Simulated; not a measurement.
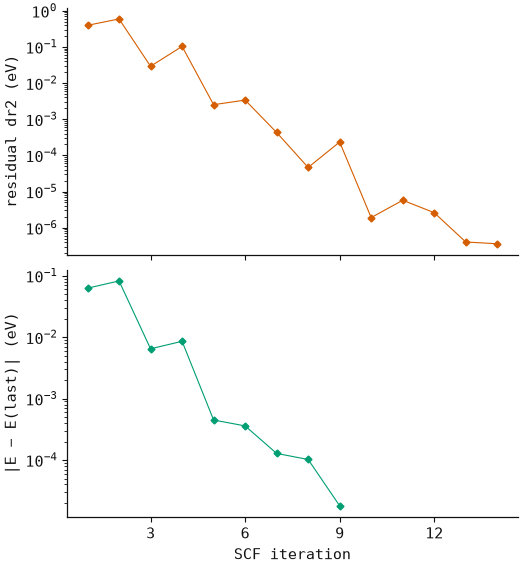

Plot: SCF iterations of a calculation: density residual dr2, distance of the Harris–Foulkes energy from its last value. The run: SiNi2Sn (P1, 16 atoms in the cell), by DFT PBEsol, scalar-relativistic, plane waves, PAW; cutoff 420 eV, 8×8×8 k-mesh, Gaussian smearing of 0.1 eV, no spin polarisation. Energy differences below 3 × 10⁻⁶ eV aren't drawn. The starting density is a sum of atomic densities corrected by a trained network.

It did not finish: the time limit cut it off after 14 iterations. The residual is still falling at the last step (down to 4 × 10⁻⁷). The residual starts near 0.4 and ends near 4 × 10⁻⁷ eV.

Time and hardware: the PBEsol cell relaxation behind this was stopped at its time limit after 11 min of wall time on 2 threads of Arm Neoverse V2. Shared host; development build.
